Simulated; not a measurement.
# BH4+ (triplet): one geometry, many settings at distance B1–H5 = 1.522 Å

What do other methods and options give for BH4+ (triplet) at this geometry, and how long do they take?

The runs use an electronic-structure code, Gaussian basis; the settings change from run to run.

17 further runs of the same task are left out: 12 that didn't finish, 5 set aside as unsound or not needed.

### Step 1. What is computed

The geometry derives from a PBE0/def2-TZVP stationary point (not a proven minimum). One bond is set to the value named and the two fragments are kept rigid.

5 atoms, charge 1, spin multiplicity 3.

Atoms are counted from 1 here; the program's logs count them from 0.

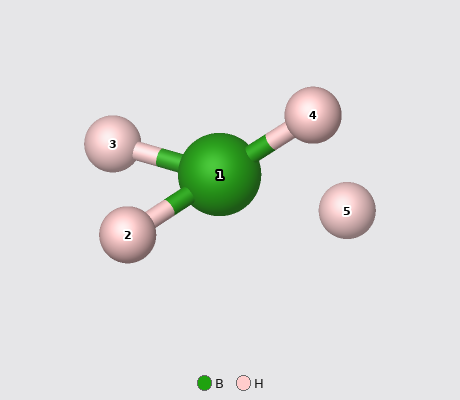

The structure; boron green, hydrogen pink; atoms are numbered from 1 in the order of the file.

### Step 2. CCSD(T) on ROHF/cc-pVDZ

The input, in.yaml:

```yaml
crystal:
  periodic: [false, false, false]
  atoms:
    - {symbol: B, position_ang: [-0.006978, 0.007000, 0.015117]}
    - {symbol: H, position_ang: [0.465497, 0.493295, 1.072421]}
    - {symbol: H, position_ang: [-0.492768, -0.463884, 1.073362]}
    - {symbol: H, position_ang: [-0.478890, 0.478402, -1.049160]}
    - {symbol: H, position_ang: [0.581001, -0.582898, -1.258769]}
basis:
  gaussian: {orbitals: cc-pVDZ}
total_charge: 1
magnetization: {spin_polarized: false, initial_magnetization: 2}
correlation: {method: ccsd_t, electrons: all}
```

On the command line:

```console
dft run in.yaml --threads 1 --pin off --events-out ev --progress --plain --max-ram 2393MiB
```

Log:

```text
Functional definition: HF
  name "HF"
  cite "Fock, Z. Phys. 61, 126 (1930) doi:10.1007/BF01340294"
  parent pbe
  exchange = exact_x
  correlation = 0
305 factors; integrals over basis functions are off by at most 1.7e-3 eV
mean field evaluation 1: about -719.8337 eV, gradient 1.1e1 eV
mean field evaluation 2: about -719.8343 eV, gradient 1.1e1 eV
mean field evaluation 4: about -720.4475 eV, gradient 6.4e-1 eV
mean field evaluation 8: about -720.4559 eV, gradient 2.2e-2 eV
mean field evaluation 16: about -720.4526 eV, gradient 2.8e-1 eV
mean field -720.45594257 eV, -26.4762675470 hartree, gradient 1.6e-6 eV, S^2 2.000000; 0 other end points of the search recorded, 0 dependent functions left out
reference -720.45594257 eV, -26.4762675470 hartree; 5, 3 occupied and 29, 31 virtual orbitals, 305 factors
second order -2.44265663 eV of doubles, -0.10621998 eV of singles
cycle   1  -3.01650971 eV  change   -4.7e-1 eV  update   4.8e-2
cycle   2  -3.18424197 eV  change   -1.7e-1 eV  update   2.0e-2
cycle   3  -3.19557957 eV  change   -1.1e-2 eV  update   7.1e-3
cycle   4  -3.19696891 eV  change   -1.4e-3 eV  update   2.6e-3
cycle   5  -3.19634884 eV  change    6.2e-4 eV  update   8.6e-4
cycle   6  -3.19660132 eV  change   -2.5e-4 eV  update   3.6e-4
cycle   7  -3.19668435 eV  change   -8.3e-5 eV  update   1.3e-4
cycle   8  -3.19662500 eV  change    5.9e-5 eV  update   3.5e-5
cycle   9  -3.19663654 eV  change   -1.2e-5 eV  update   1.1e-5
cycle  10  -3.19663696 eV  change   -4.2e-7 eV  update   3.9e-6
perturbative correction -0.06285920 eV, -0.0023100331 hartree
Total energy: -723.71543874 eV, -26.5960518217 hartree
```

Run time: 0.45 s. Hardware: 1 thread of Arm Neoverse V1, shared host.

From the report: correlation -3.2595 eV; T1 0.019; largest double amplitude 0.04.

### Step 3. MRCISD+Q(2,6)/6-31G

in.yaml, as its differences from that of step 2:

```diff
@@ -9,5 +9,5 @@
 basis:
-  gaussian: {orbitals: cc-pVDZ}
+  gaussian: {orbitals: 6-31G}
 total_charge: 1
 magnetization: {spin_polarized: false, initial_magnetization: 2}
-correlation: {method: ccsd_t, electrons: all}
+correlation: {method: fic_mrcisd_q, electrons: outside_noble_gas, active_space: {window: {electrons: 2, orbitals: 6}}}
```

Launched as before.

Log:

```text
Functional definition: HF
  name "HF"
  cite "Fock, Z. Phys. 61, 126 (1930) doi:10.1007/BF01340294"
  parent pbe
  exchange = exact_x
  correlation = 0
254 factors; integrals over basis functions are off by at most 4.8e-4 eV
mean field evaluation 1: about -719.1186 eV, gradient 9.6e0 eV
mean field evaluation 2: about -719.1201 eV, gradient 9.6e0 eV
mean field evaluation 4: about -719.5699 eV, gradient 5.2e-1 eV
mean field evaluation 8: about -719.5750 eV, gradient 4.4e-3 eV
mean field -719.57501196 eV, -26.4438939442 hartree, gradient 7.0e-6 eV, S^2 2.000000; 0 other end points of the search recorded, 0 dependent functions left out
reference -719.57501196 eV, -26.4438939442 hartree; 5, 3 occupied and 12, 14 virtual orbitals, 254 factors
state -719.62534004 eV, -26.4457434670 hartree
contracted CI cycle   1: correlation 0.00000000 eV, 0.0000000000 hartree, residual 9.78e0 eV
contracted CI cycle   2: correlation -1.90075197 eV, -0.0698513464 hartree, residual 1.85e0 eV
contracted CI cycle   3: correlation -1.98980776 eV, -0.0731240863 hartree, residual 5.74e-1 eV
contracted CI cycle   4: correlation -1.99703541 eV, -0.0733896978 hartree, residual 1.83e-1 eV
contracted CI cycle   5: correlation -1.99786286 eV, -0.0734201058 hartree, residual 5.78e-2 eV
contracted CI cycle   6: correlation -1.99794330 eV, -0.0734230621 hartree, residual 1.87e-2 eV
contracted CI cycle   7: correlation -1.99795302 eV, -0.0734234191 hartree, residual 7.93e-3 eV
contracted CI cycle   8: correlation -1.99795469 eV, -0.0734234805 hartree, residual 3.09e-3 eV
contracted CI cycle   9: correlation -1.99795491 eV, -0.0734234888 hartree, residual 9.98e-4 eV
state -719.62534004 eV, -26.4457434670 hartree; corrected -721.72563343 eV, -26.5229278255 hartree
Total energy: -721.72563343 eV, -26.5229278255 hartree
```

Run time: 0.69 s. Hardware: 1 thread of Arm Neoverse V1, shared host.

From the report: 18 determinants; active occupations 1.00, 1.00, 0.00, 0.00, 0.00, 0.00.

### Step 4. CISD/cc-pVDZ

in.yaml, as its differences from that of step 3:

```diff
@@ -9,5 +9,7 @@
 basis:
-  gaussian: {orbitals: 6-31G}
+  gaussian: {orbitals: cc-pVDZ}
 total_charge: 1
 magnetization: {spin_polarized: false, initial_magnetization: 2}
-correlation: {method: fic_mrcisd_q, electrons: outside_noble_gas, active_space: {window: {electrons: 2, orbitals: 6}}}
+correlation: {active_space: {ras: {orbitals: [3, 2, 29], electrons: 8, max_holes: 2, max_particles: 2}, fixed_orbitals: true}}
+scf: {lower_state_search: full}
+output: {forces: true}
```

The command is unchanged.

Log:

```text
Functional definition: HF
  name "HF"
  cite "Fock, Z. Phys. 61, 126 (1930) doi:10.1007/BF01340294"
  parent pbe
  exchange = exact_x
  correlation = 0
305 factors; integrals over basis functions are off by at most 1.7e-3 eV
mean field evaluation 1: about -719.8337 eV, gradient 1.1e1 eV
mean field evaluation 2: about -719.8343 eV, gradient 1.1e1 eV
mean field evaluation 4: about -720.4475 eV, gradient 6.4e-1 eV
mean field evaluation 8: about -720.4559 eV, gradient 2.2e-2 eV
mean field evaluation 16: about -689.3456 eV, gradient 3.5e1 eV
mean field evaluation 32: about -720.4546 eV, gradient 2.9e-1 eV
mean field -720.45594257 eV, -26.4762675470 hartree, gradient 1.6e-6 eV, S^2 2.000000; 4 other end points of the search recorded, 0 dependent functions left out
reference -720.45594257 eV, -26.4762675470 hartree; 5, 3 occupied and 29, 31 virtual orbitals, 305 factors
state -723.57717321 eV, -26.5909706571 hartree
the calculation of the forces begins
Total energy: -723.57717321 eV, -26.5909706571 hartree
Atom 0 at    -0.006978     0.007000     0.015117 Å, force     0.338940    -0.341814    -2.532920 eV/Å
Atom 1 at     0.465497     0.493295     1.072421 Å, force     0.268418     0.047758     0.150026 eV/Å
Atom 2 at    -0.492768    -0.463884     1.073362 Å, force    -0.047915    -0.268217     0.150336 eV/Å
Atom 3 at    -0.478890     0.478402    -1.049160 Å, force     0.092436    -0.092220     0.325893 eV/Å
Atom 4 at     0.581001    -0.582898    -1.258769 Å, force    -0.651879     0.654493     1.906666 eV/Å
Dipole moment:     0.057323    -0.057388     0.000123 e Å
```

Wall time 1.2 s (1 thread of Arm Neoverse V1, shared host).

From the report: 35,750 determinants.

### Step 5. CISDT/STO-3G

in.yaml, as its differences from that of step 4:

```diff
@@ -9,7 +9,7 @@
 basis:
-  gaussian: {orbitals: cc-pVDZ}
+  gaussian: {orbitals: STO-3G}
 total_charge: 1
 magnetization: {spin_polarized: false, initial_magnetization: 2}
-correlation: {active_space: {ras: {orbitals: [3, 2, 29], electrons: 8, max_holes: 2, max_particles: 2}, fixed_orbitals: true}}
-scf: {lower_state_search: full}
+correlation: {active_space: {ras: {orbitals: [2, 2, 4], electrons: 6, max_holes: 3, max_particles: 3}, fixed_orbitals: true}}
+accuracy: high
 output: {forces: true}
```

The command is unchanged.

Log:

```text
Functional definition: HF
  name "HF"
  cite "Fock, Z. Phys. 61, 126 (1930) doi:10.1007/BF01340294"
  parent pbe
  exchange = exact_x
  correlation = 0
125 factors; integrals over basis functions are off by at most 9.4e-9 eV
mean field evaluation 1: about -710.8072 eV, gradient 7.6e0 eV
mean field evaluation 2: about -710.8171 eV, gradient 7.6e0 eV
mean field evaluation 4: about -711.1223 eV, gradient 1.9e-1 eV
mean field evaluation 8: about -711.1231 eV, gradient 1.3e-7 eV
mean field -711.12314644 eV, -26.1332936152 hartree, gradient 2.6e-8 eV, S^2 2.000000; 0 other end points of the search recorded, 0 dependent functions left out
reference -711.12314644 eV, -26.1332936152 hartree; 5, 3 occupied and 4, 6 virtual orbitals, 125 factors
state -712.80230328 eV, -26.1950014909 hartree
the calculation of the forces begins
Total energy: -712.80230328 eV, -26.1950014909 hartree
Atom 0 at    -0.006978     0.007000     0.015117 Å, force     0.378568    -0.381932    -2.984700 eV/Å
Atom 1 at     0.465497     0.493295     1.072421 Å, force     0.907456     0.648763    -0.028362 eV/Å
Atom 2 at    -0.492768    -0.463884     1.073362 Å, force    -0.649819    -0.906747    -0.026832 eV/Å
Atom 3 at    -0.478890     0.478402    -1.049160 Å, force    -0.246522     0.247503     0.713713 eV/Å
Atom 4 at     0.581001    -0.582898    -1.258769 Å, force    -0.389684     0.392413     2.326182 eV/Å
Dipole moment:     0.078835    -0.078928    -0.003150 e Å
```

It took 0.21 s on 1 thread of Arm Neoverse V1, shared host.

From the report: 1,020 determinants.

### Step 6. NEVPT4(SD)(4,6)/def2-SVP

in.yaml, as its differences from that of step 5:

```diff
@@ -9,7 +9,6 @@
 basis:
-  gaussian: {orbitals: STO-3G}
+  gaussian: {orbitals: def2-SVP}
 total_charge: 1
 magnetization: {spin_polarized: false, initial_magnetization: 2}
-correlation: {active_space: {ras: {orbitals: [2, 2, 4], electrons: 6, max_holes: 3, max_particles: 3}, fixed_orbitals: true}}
-accuracy: high
-output: {forces: true}
+hamiltonian: {pseudopotentials: {relativity: none}}
+correlation: {method: fic_nevpt4_sd, electrons: valence, active_space: {window: {electrons: 4, orbitals: 6}, states: [{multiplicity: 3, weights: [1, 1]}]}}
```

Same command.

Log:

```text
Functional definition: HF
  name "HF"
  cite "Fock, Z. Phys. 61, 126 (1930) doi:10.1007/BF01340294"
  parent pbe
  exchange = exact_x
  correlation = 0
621 factors; integrals over basis functions are off by at most 2.0e-7 eV
mean field evaluation 1: about -719.2804 eV, gradient 1.1e1 eV
mean field evaluation 2: about -719.2818 eV, gradient 1.1e1 eV
mean field evaluation 4: about -719.8830 eV, gradient 6.2e-1 eV
mean field evaluation 8: about -719.8906 eV, gradient 2.2e-2 eV
mean field -719.89065925 eV, -26.4554937679 hartree, gradient 1.4e-6 eV, S^2 2.000000; 0 other end points of the search recorded, 0 dependent functions left out
reference -719.89065925 eV, -26.4554937679 hartree; 5, 3 occupied and 29, 31 virtual orbitals, 621 factors
state -720.53044376 eV, -26.4790054151 hartree
state -715.07184548 eV, -26.2784056282 hartree
state -720.53044376 eV, -26.4790054151 hartree; corrected -723.05223051 eV, -26.5716793687 hartree
state -715.07184548 eV, -26.2784056282 hartree; corrected -717.64238301 eV, -26.3728711400 hartree
Total energy: -720.34730676 eV, -26.4722752544 hartree
```

It took 1 s on 1 thread of Arm Neoverse V1, shared host.

From the report: 112 determinants; active occupations (of the averaged states) 1.48, 1.48, 0.99, 0.02, 0.02, 0.01.

### Step 7. BCCD(T)/6-31G*

The input, in.yaml:

```yaml
crystal:
  periodic: [false, false, false]
  atoms:
    - {symbol: B, position_ang: [-0.006978, 0.007000, 0.015117]}
    - {symbol: H, position_ang: [0.465497, 0.493295, 1.072421]}
    - {symbol: H, position_ang: [-0.492768, -0.463884, 1.073362]}
    - {symbol: H, position_ang: [-0.478890, 0.478402, -1.049160]}
    - {symbol: H, position_ang: [0.581001, -0.582898, -1.258769]}
basis:
  gaussian: {orbitals: "6-31G*"}
total_charge: 1
magnetization: {spin_polarized: true, initial_magnetization: 2}
hamiltonian: {xc: {name: B3LYP}}
correlation: {method: bccd_t, electrons: outside_noble_gas}
accuracy: high
scf: {omitted_lower_state_checks: [cluster_reference]}
```

The command is unchanged.

Log:

```text
Functional definition: B3LYP
  name "B3LYP"
  cite "Stephens, Devlin, Chabalowski & Frisch, J. Phys. Chem. 98, 11623 (1994) doi:10.1021/j100096a001"
  cite "Becke, Phys. Rev. A 38, 3098 (1988) doi:10.1103/PhysRevA.38.3098"
  cite "Lee, Yang & Parr, Phys. Rev. B 37, 785 (1988) doi:10.1103/PhysRevB.37.785"
  cite "Vosko, Wilk & Nusair, Can. J. Phys. 58, 1200 (1980) doi:10.1139/p80-159"
  parameter a0 = 0.2
  parameter ax = 0.72
  parameter ac = 0.81
  exchange = (1 - a0 - ax)*slater_x + ax*b88_x + a0*exact_x
  correlation = (1 - ac)*vwn_rpa_c + ac*lyp_c
these checks for a lower state are left out or cut short: cluster_reference
488 factors; integrals over basis functions are off by at most 2.2e-9 eV
mean field evaluation 1: about -725.1715 eV, gradient 1.4e1 eV
mean field evaluation 2: about -725.1695 eV, gradient 1.4e1 eV
mean field evaluation 4: about -726.5914 eV, gradient 3.1e-1 eV
mean field evaluation 8: about -726.5930 eV, gradient 8.2e-3 eV
mean field evaluation 16: about -726.5930 eV, gradient 3.8e-7 eV
mean field -726.59299128 eV, -26.7017999272 hartree, gradient 3.7e-8 eV, S^2 2.002932; 0 other end points of the search recorded, 0 dependent functions left out
1 core orbitals not correlated: weight in the atoms' cores, before any rotation towards them, 1.000 or more for the frozen orbitals, at most 0.000 for the correlated occupied ones
reference -720.05176877 eV, -26.4614144336 hartree; 4, 2 occupied and 18, 20 virtual orbitals, 488 factors
second order -2.03187915 eV of doubles, -0.08961259 eV of singles
cycle   1  -2.48366510 eV  change   -3.6e-1 eV  update   4.7e-2
cycle   2  -2.62844553 eV  change   -1.4e-1 eV  update   1.8e-2
cycle   3  -2.64696075 eV  change   -1.9e-2 eV  update   5.7e-3
cycle   4  -2.64704051 eV  change   -8.0e-5 eV  update   2.1e-3
cycle   5  -2.64750861 eV  change   -4.7e-4 eV  update   7.4e-4
cycle   6  -2.64754770 eV  change   -3.9e-5 eV  update   2.4e-4
cycle   7  -2.64764289 eV  change   -9.5e-5 eV  update   1.0e-4
cycle   8  -2.64761868 eV  change    2.4e-5 eV  update   3.5e-5
cycle   9  -2.64762405 eV  change   -5.4e-6 eV  update   1.2e-5
cycle  10  -2.64762688 eV  change   -2.8e-6 eV  update   3.8e-6
cycle  11  -2.64762677 eV  change    1.1e-7 eV  update   1.3e-6
cycle  12  -2.64762643 eV  change    3.4e-7 eV  update   3.9e-7
cycle  13  -2.64762657 eV  change   -1.4e-7 eV  update   1.4e-7
cycle  14  -2.64762671 eV  change   -1.4e-7 eV  update   4.8e-8
cycle  15  -2.64762671 eV  change   -2.3e-9 eV  update   2.1e-8
cycle  16  -2.64762670 eV  change    1.8e-8 eV  update   1.5e-8
cycle  17  -2.64762666 eV  change    4.0e-8 eV  update   5.0e-8
cycle  18  -2.64762665 eV  change    8.5e-9 eV  update   2.0e-8
cycle  19  -2.64762665 eV  change   -3.3e-9 eV  update   7.5e-9
cycle  20  -2.64762665 eV  change   -1.5e-9 eV  update   2.6e-9
cycle  21  -2.64762665 eV  change  -9.5e-11 eV  update  6.9e-10
perturbative correction -0.05395383 eV, -0.0019827668 hartree
Total energy: -722.75334925 eV, -26.5606956853 hartree
Checks for a lower state left out: cluster_reference
```

Wall time 1.8 s (1 thread of Arm Neoverse V1, shared host).

From the report: ⟨S²⟩ of the determinant 2.003 (pure triplet: 2.00); correlation -2.7016 eV; largest double amplitude 0.04.

### Step 8. All runs side by side

```tsv
level	correlated	functions	energy (eV)	time
CCSD(T) on ROHF/cc-pVDZ	all	34	-723.7154	0.45 s
MRCISD+Q(2,6)/6-31G	outside noble gas	17	-721.7256	0.69 s
CISD/cc-pVDZ	all	34	-723.5772	1.2 s
CISDT/STO-3G	outside noble gas	9	-712.8023	0.21 s
NEVPT4(SD)(4,6)/def2-SVP (mean of several states)	valence	34	-720.3473	1 s
BCCD(T)/6-31G* (on B3LYP orbitals)	outside noble gas	23	-722.7533	1.8 s
```

### Step 9. Outcome

| quantity | value |
| --- | --- |
| runs | 6 |
| quickest | CISDT/STO-3G, 0.21 s |
| slowest | BCCD(T)/6-31G* (on B3LYP orbitals), 1.8 s |

Total energies in different bases, with other cores or another treatment of relativity can't be set against each other. BCCD(T)/6-31G* (on B3LYP orbitals) took 8 times as long as CISDT/STO-3G; the jobs differ in more than the method.
